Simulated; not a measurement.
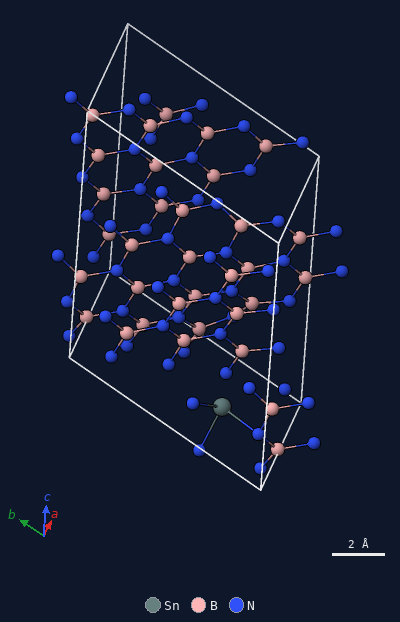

Fig. 1: The input geometry (ball-and-stick view of the cell of the calculation, seen at an oblique angle; bonded neighbours outside the cell are drawn too). An atom can appear more than once, as a periodic image. Near neighbours in the periodic cell (some may lie outside the picture): Sn has 3 N at 1.99 to 2.04 Å; B has 3 N at 1.41 to 1.47 Å; N has 3 B at 1.43 to 1.47 Å; N has 2 B at 1.41 to 1.43 Å and 1 Sn at 1.99 to 2.04 Å.

SnB31N32 (charge +1): single-point calculation (part 1 of 3)

The run: single-point calculation of SnB31N32 (defect cell, 64 atoms in the cell, total charge +1). Method and program: DFT PBE, scalar-relativistic, plane waves, PAW, spin-polarised.

The structure derives from a Materials Project entry.

## The input
```yaml
crystal:
  lattice:
    - [0.0, 6.990632, 4.332182]
    - [5.006528, 6.990631, -4.332182]
    - [-5.006528, 6.990632, -4.332183]
  atoms:
    - { symbol: Sn, position: [0.311227841, 0.2750697541, 1.0798944827], spin: 0.08 }
    - { symbol: B, position: [0.5602206578, 0.4895989749, 0.985866037] }
    - { symbol: B, position: [0.6968399132, 0.7640962079, 1.0147863942] }
    - { symbol: B, position: [0.0415146214, 0.9800353474, 0.9783441758] }
    - { symbol: B, position: [0.459358219, 0.2711140057, 0.7631775868] }
    - { symbol: B, position: [0.7991731626, 0.483696006, 0.7318882971] }
    - { symbol: B, position: [-0.0410530335, 0.7694088402, 0.7719417474] }
    - { symbol: B, position: [0.2906516392, 0.9796517535, 0.7282507562] }
    - { symbol: B, position: [0.6916332466, 0.2616841687, 0.5129908259] }
    - { symbol: B, position: [0.0462764735, 0.4825276485, 0.4812580737] }
    - { symbol: B, position: [0.1940651246, 0.7632325887, 0.5152466736] }
    - { symbol: B, position: [0.5450301002, 0.981770467, 0.4804869956] }
    - { symbol: B, position: [-0.0486412746, 0.2722785081, 0.2750557723] }
    - { symbol: B, position: [0.3051656811, 0.4883863173, 0.2369026328] }
    - { symbol: B, position: [0.4361400651, 0.7590707735, 0.2603431534] }
    - { symbol: B, position: [0.7952896358, 0.9818601777, 0.2300312337] }
    - { symbol: B, position: [0.8045535222, 0.2351119651, 0.9835755114] }
    - { symbol: B, position: [-0.0345544507, 0.5290957194, 1.0299539025] }
    - { symbol: B, position: [0.2945150449, 0.7318748617, 0.9799286943] }
    - { symbol: B, position: [0.4358602884, 1.0038420984, 1.0097496579] }
    - { symbol: B, position: [0.0440899093, 0.2309547713, 0.7299492986] }
    - { symbol: B, position: [0.2211925903, 0.5283306485, 0.7711655951] }
    - { symbol: B, position: [0.5455471436, 0.7321395824, 0.7302647899] }
    - { symbol: B, position: [0.6992472685, 1.0157157672, 0.766974568] }
    - { symbol: B, position: [0.2998057269, 0.2339702941, 0.4842680482] }
    - { symbol: B, position: [0.4429452867, 0.513574961, 0.5127664732] }
    - { symbol: B, position: [0.7923441955, 0.7305728686, 0.478871052] }
    - { symbol: B, position: [-0.0501728067, 1.0158970439, 0.5169436692] }
    - { symbol: B, position: [0.5600498374, 0.237979749, 0.2378122337] }
    - { symbol: B, position: [0.6939885329, 0.514629352, 0.2647177035] }
    - { symbol: B, position: [0.0431385839, 0.7310310439, 0.2293353984] }
    - { symbol: B, position: [0.184532709, 1.0041734768, 0.2617356891] }
    - { symbol: "N", position: [0.5298122546, 0.0982520781, 0.8490290288] }
    - { symbol: "N", position: [0.8821180453, 0.3168979587, 0.8152320819] }
    - { symbol: "N", position: [0.0545528123, 0.6096275312, 0.8611713448] }
    - { symbol: "N", position: [0.3755539255, 0.8133904979, 0.8122076422] }
    - { symbol: "N", position: [0.782330291, 0.0989366042, 0.6000533509] }
    - { symbol: "N", position: [0.1290813837, 0.315524033, 0.5641819652] }
    - { symbol: "N", position: [0.2813895135, 0.6003000987, 0.5977742994] }
    - { symbol: "N", position: [0.6253416875, 0.8137940728, 0.5620600482] }
    - { symbol: "N", position: [0.0318973191, 0.0990026559, 0.3492678152] }
    - { symbol: "N", position: [0.3922430431, 0.3224186678, 0.3220308751] }
    - { symbol: "N", position: [0.5239021053, 0.5958368658, 0.3456115235] }
    - { symbol: "N", position: [0.8741575936, 0.8133179035, 0.311492443] }
    - { symbol: "N", position: [0.2635127138, 0.0758299104, 0.0934952282], spin: 0.07 }
    - { symbol: "N", position: [0.6478139555, 0.3239976069, 0.0716921624] }
    - { symbol: "N", position: [0.7821331543, 0.6017110278, 0.1010658531] }
    - { symbol: "N", position: [0.1240768166, 0.8125497719, 0.0614487647] }
    - { symbol: "N", position: [0.1230284673, 0.0624207573, 0.8108362409] }
    - { symbol: "N", position: [0.3319599302, 0.375605981, 0.8427785229], spin: 0.2 }
    - { symbol: "N", position: [0.6361262746, 0.5691921235, 0.8168747326] }
    - { symbol: "N", position: [0.785943249, 0.8504946958, 0.851518425] }
    - { symbol: "N", position: [0.3773785001, 0.0647094004, 0.5631005816] }
    - { symbol: "N", position: [0.5251784157, 0.3454609101, 0.5920739847] }
    - { symbol: "N", position: [0.877139779, 0.5646414885, 0.5630643179] }
    - { symbol: "N", position: [0.0346660714, 0.8500339526, 0.6017305609] }
    - { symbol: "N", position: [0.6331316537, 0.0675559614, 0.31601292] }
    - { symbol: "N", position: [0.7721717459, 0.346603263, 0.3485498384] }
    - { symbol: "N", position: [0.1318214328, 0.5671511562, 0.3156811618] }
    - { symbol: "N", position: [0.267198793, 0.8389311261, 0.345530416] }
    - { symbol: "N", position: [0.877887961, 0.0651616571, 0.0634015747] }
    - { symbol: "N", position: [0.0452661312, 0.3767350996, 0.1335623326], spin: 0.2 }
    - { symbol: "N", position: [0.3866813338, 0.5686063436, 0.0677515075] }
    - { symbol: "N", position: [0.521013196, 0.8391496351, 0.0926840372] }
magnetization:
  spin_polarized: true
total_charge: 1
basis:
  ecutwfc: 420
  fft_grid_basis: typed
kpoints:
  mp_grid: { grid: [2, 2, 2] }
hamiltonian:
  xc: pbe
  pseudopotentials: { kind: paw }
scf:
  occupations: { method: gaussian, width: 0.05 }
output:
  forces: true
  stress: false
  eigenvalues: true
  bader: true
  write_density: true
  volumetric_format: npy
  populations: true
```

Run as:
```bash
dft run input.yaml --threads 4 --pin off --max-ram 10240MiB --backend cpu --events-out ev --progress --plain --runs-dir out
```

## Log
```
Engine: dft, aarch64-unknown-linux-gnu
Pseudopotentials: kind: paw
Pseudopotential: Sn, paw, valence charge 14, recommended cutoff 420 eV (normal), Sn.paw
Pseudopotential: B, paw, valence charge 3, recommended cutoff 420 eV (normal), B.paw
Pseudopotential: N, paw, valence charge 5, recommended cutoff 420 eV (normal), N.paw
Functional definition: PBE
  parameter kappa = 0.804
  parameter beta = 0.06672455060314922
  exchange = pbe_x(kappa = kappa, mu = beta*pi^2/3)
  correlation = pbe_c(beta = beta)
Crystal: 64 atoms, lattice volume = 606.485 Å³
Basis set: ecut = 420 eV, 11845 PW (Γ), exchange–correlation on 120×144×144 points (8 copies of the dense FFT grid, shifted against one another)
Bands: 198, of which v1, the nominal top of the filled ones, is band 133 counted from 1 (132 counted from 0)
Symmetry: 1 space group operations
Space group: P1 (ITA 1), of the structure as read, at distance tolerance 8.5e-5 Å
Magnetic group: BNS 1.1 (UNI 1), of the structure as read, at distance tolerance 8.5e-5 Å
k-points: 8
Non-local potential: Sn, projectors of the file, l = 0: 2, l = 1: 2, l = 2: 2, l = 3: 2
Non-local potential: B, projectors of the file, l = 0: 2, l = 1: 2, l = 2: 1
Non-local potential: N, projectors of the file, l = 0: 2, l = 1: 2, l = 2: 1
PAW form: soft (Blöchl's): semilocal exchange-correlation on the pseudo side does not see the compensation charge
PAW one-centre angular grid: Sn, 590 points (default); XC on 64 Gauss nodes
PAW one-centre angular grid: B, 110 points (default); XC on 64 Gauss nodes
PAW one-centre angular grid: N, 110 points (default); XC on 64 Gauss nodes
Initial density: superposition of atomic densities (chi_scale 0.1, normalization cell, long waves kept (reshape's long-wave potential 0.28 eV rms))
Starting moments: Σ|m| = 0.55 μB on 4 of 64 sites
Initial wavefunctions: pseudopotential atomic-orbital guess
Functional: x = pbe(κ = 0.804, μ = 0.2195149727645171), c = pbe(β = 0.06672455060314922)
SCF iter   1: F=—  HF=-23270.090932 eV  |F-HF|=—  |Δ(HF+E_count)|=         —  Δρ=7.39e-2 (↑7.25e-2 ↓7.39e-2)  dr2=1.31e2  dr2_m=4.05e-2  M=0.000 μB ∫|m|=0.103 μB  β_m=0.30  ethr=3.10e-3  ⟨swp⟩=5.7  Hψ=13936  notcnv=0  defer=487
preconditioner: auto → Resta (q_TF=auto, 2.378 Å⁻¹)  ε∞=3.0  [insulator: Δε(μ)=1.648 eV  Ē_g=17.230 eV  σ=0.050 eV  W_gap=1.00  n_scr=136 (ndim 8)  ℏωp=24.6 eV  f_vac=0.000  D(μ)=0.00/eV (n_scr^D=0)  ε∞_Penn≈3.0]
spin=Collinear: Resta preconditioning applied to the charge; magnetization (m = ρ↑ − ρ↓) channel mixes plain (no charge-response kernel on spin).
SCF iter   2: F=—  HF=-23239.106272 eV  |F-HF|=—  |Δ(HF+E_count)|=    3.10e1  Δρ=4.16e-2 (↑4.09e-2 ↓4.16e-2)  dr2=4.16e1  dr2_m=2.09e-2  M=0.000 μB ∫|m|=0.087 μB  β_m=0.30  ethr=3.10e-3  ⟨swp⟩=3.0  Hψ=5863  notcnv=0  defer=947
SCF iter   3: F=—  HF=-23226.088194 eV  |F-HF|=—  |Δ(HF+E_count)|=    1.30e1  Δρ=1.97e-2 (↑1.97e-2 ↓1.95e-2)  dr2=7.02e0  dr2_m=1.11e-2  M=0.000 μB ∫|m|=0.081 μB  β_m=0.30  ethr=3.10e-3  ⟨swp⟩=3.1  Hψ=4536  notcnv=0  defer=947
SCF iter   4: F=—  HF=-23223.830961 eV  |F-HF|=—  |Δ(HF+E_count)|=    2.26e0  Δρ=3.83e-3 (↑3.60e-3 ↓3.83e-3)  dr2=4.23e-1  dr2_m=6.22e-3  M=0.000 μB ∫|m|=0.056 μB  β_m=0.30  ethr=2.64e-3  ⟨swp⟩=3.5  Hψ=5911  notcnv=0  defer=928
SCF iter   5: F=—  HF=-23223.816143 eV  |F-HF|=—  |Δ(HF+E_count)|=   1.48e-2  Δρ=2.87e-3 (↑2.87e-3 ↓2.84e-3)  dr2=1.76e-1  dr2_m=3.48e-3  M=0.000 μB ∫|m|=0.045 μB  β_m=0.30  ethr=1.59e-4  ⟨swp⟩=2.6  Hψ=2361  notcnv=0  defer=928
SCF iter   6: F=—  HF=-23223.871964 eV  |F-HF|=—  |Δ(HF+E_count)|=   5.58e-2  Δρ=1.45e-3 (↑1.45e-3 ↓1.31e-3)  dr2=3.33e-2  dr2_m=1.96e-3  M=0.000 μB ∫|m|=0.036 μB  β_m=0.30  ethr=6.60e-5  ⟨swp⟩=3.1  Hψ=4572  notcnv=0  defer=928
SCF iter   7: F=—  HF=-23223.893846 eV  |F-HF|=—  |Δ(HF+E_count)|=   2.19e-2  Δρ=7.04e-4 (↑5.62e-4 ↓7.04e-4)  dr2=3.58e-3  dr2_m=1.12e-3  M=0.000 μB ∫|m|=0.029 μB  β_m=0.30  ethr=1.25e-5  ⟨swp⟩=2.0  Hψ=3492  notcnv=0  defer=928
Mixer restart at iter 7: flushing history
spin-set hold released at iteration 7 (site moments contracting): the magnetisation degrees of freedom join the quasi-Newton model from the next iteration; the mixer history was flushed
SCF iter   8: F=—  HF=-23223.895585 eV  |F-HF|=—  |Δ(HF+E_count)|=   1.74e-3  Δρ=4.97e-4 (↑4.32e-4 ↓4.97e-4)  dr2=1.79e-3  dr2_m=6.48e-4  M=0.000 μB ∫|m|=0.024 μB  β_m=0.65  ethr=1.35e-6  ⟨swp⟩=2.2  Hψ=3316  notcnv=0  defer=928
SCF iter   9: F=—  HF=-23223.898886 eV  |F-HF|=—  |Δ(HF+E_count)|=   3.30e-3  Δρ=1.24e-4 (↑1.01e-4 ↓1.24e-4)  dr2=2.32e-4  dr2_m=2.93e-5  M=0.000 μB ∫|m|=0.008 μB  β_m=0.69  ethr=6.74e-7  ⟨swp⟩=2.0  Hψ=4368  notcnv=0  defer=928
SCF iter  10: F=—  HF=-23223.899190 eV  |F-HF|=—  |Δ(HF+E_count)|=   3.05e-4  Δρ=4.37e-5 (↑4.37e-5 ↓3.84e-5)  dr2=5.20e-5  dr2_m=1.26e-6  M=0.000 μB ∫|m|=0.003 μB  β_m=0.67  ethr=8.73e-8  ⟨swp⟩=2.0  Hψ=4286  notcnv=0  defer=928
SCF iter  11: F=—  HF=-23223.898610 eV  |F-HF|=—  |Δ(HF+E_count)|=   5.81e-4  Δρ=1.65e-5 (↑1.65e-5 ↓1.62e-5)  dr2=6.55e-6  dr2_m=3.78e-7  M=0.000 μB ∫|m|=0.001 μB  β_m=0.76  ethr=1.96e-8  ⟨swp⟩=2.0  Hψ=5061  notcnv=0  defer=928
SCF iter  12: F=—  HF=-23223.898612 eV  |F-HF|=—  |Δ(HF+E_count)|=   2.88e-6  Δρ=5.84e-6 (↑5.84e-6 ↓5.76e-6)  dr2=7.67e-7  dr2_m=2.68e-8  M=0.000 μB ∫|m|=0.000 μB  β_m=0.70  ethr=2.46e-9  ⟨swp⟩=2.0  Hψ=4292  notcnv=0  defer=928
SCF iter  13: F=—  HF=-23223.898612 eV  |F-HF|=—  |Δ(HF+E_count)|=   4.09e-8  Δρ=2.01e-6 (↑1.66e-6 ↓2.01e-6)  dr2=6.17e-8  dr2_m=7.00e-9  M=0.000 μB ∫|m|=0.000 μB  β_m=0.68  ethr=3.76e-11  ⟨swp⟩=16.6  Hψ=25364  notcnv=0
SCF iter  14: F=—  HF=-23223.898612 eV  |F-HF|=—  |Δ(HF+E_count)|=   1.14e-8  Δρ=6.76e-7 (↑6.76e-7 ↓6.61e-7)  dr2=4.44e-9  dr2_m=1.68e-9  M=0.000 μB ∫|m|=0.000 μB  β_m=0.80  ethr=2.32e-11  ⟨swp⟩=3.1  Hψ=7290  notcnv=0
SCF iter  15: F=-23223.898612 eV  HF=-23223.898612 eV  |F-HF|=5.71e-10  |Δ(HF+E_count)|=   6.66e-9  Δρ=2.98e-7 (↑2.98e-7 ↓2.89e-7)  dr2=1.74e-9  dr2_m=1.44e-10  M=0.000 μB ∫|m|=0.000 μB  ethr=1.67e-12  ⟨swp⟩=2.6  Hψ=6078  notcnv=0
SCF 1 converged in 15 iterations: F = -23223.898612 eV  dr2 = 1.74e-9
  greatest PAW one-centre occupation: 0.993 electrons in one spin orbital (limit 2), on the Sn atom at site 0 (counted from 0), in its partial waves of l = 2
```

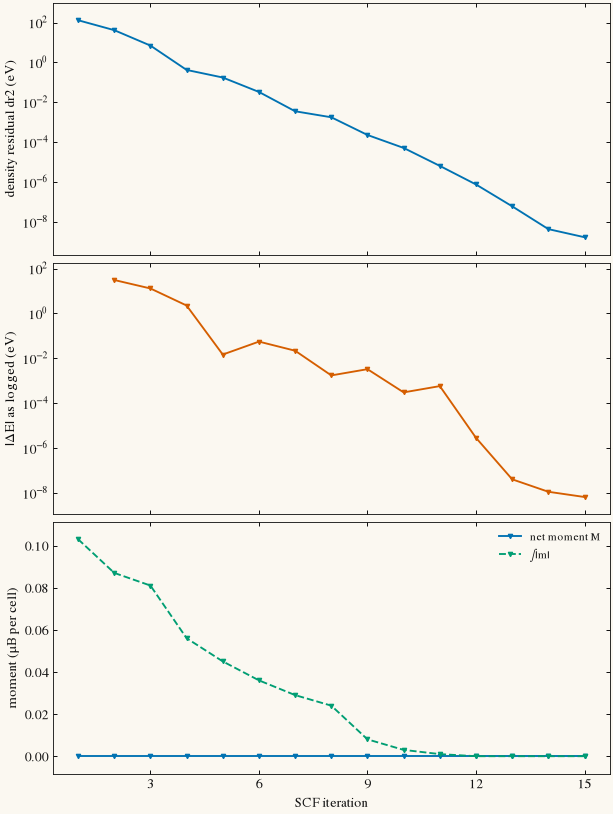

Fig. 2: Convergence of the self-consistent field: density residual dr2, size of the energy change and magnetic moment against the SCF iteration. The residual falls at every step. The net moment stays at 0.0 μB per cell, and ∫|m| falls to zero.

```
WARN: the starting moments were not kept: the SCF closed with an absolute magnetisation of 3.6e-5 μB, where they sum to 0.55 μB in size (4 sites). That is at most 0.1 of that sum. Measured as dr2_m measures the in/out step, that magnetisation stands 6.1e-11 eV from none, at or under the dr2_threshold of 1.0e-7 eV: it is no larger than a step whose dr2_m would equal this threshold. The system may hold no moment; this SCF shows only that its start led to no more than that. To try another start: raise the starting moments (crystal.atoms[].spin, magnetization.per_species, magnetization.initial_magnetization, or on a non-collinear deck that types none of these the spinor_matrix: blocks that start its atoms; where the total moment is fixed, keep their sum and leave initial_magnetization as it is; typed ones take the place of any that the run laid by itself, positive ones on a crystal's lanthanoids without a Hubbard term where scf.initial_density.shell_occupations: [] is typed) or, if the notice of its spin-set hold's release reads "site moments contracting" or "site moments show no strong build", lengthen the hold (scf.mixing.spin_hold: { on: { confirm: 4 } }). Each may lead to a state that holds a moment. A second SCF, from the converged charge density, with the starting moments and any scf.initial_density.shell_occupations laid on it anew, would have followed, and was not run: the deck does not ask for one (magnetization.retry_lost_moments is false, the default). To let it run, set magnetization.retry_lost_moments: true and run the deck again, where that key's refused combinations let it; where memory then withholds it, that run's warning says so.
SCF converged after 15 iterations
Magnetization: 0.0000 μB (133.0000 up, 133.0000 down)
Absolute magnetization: 0.0000 μB (∫|ρ↑−ρ↓|, with the PAW one-centre terms)
Spin contamination: 0.0000 ħ² per cell (⟨S²⟩ above its minimum at these occupations)
```

Run time: the run behind this (64 atoms in its input) took 7.9 min of wall time on 4 threads of Arm Neoverse N1, with a peak memory of 3.5 GiB. The host was shared, so the time is rough. The program was a development build.
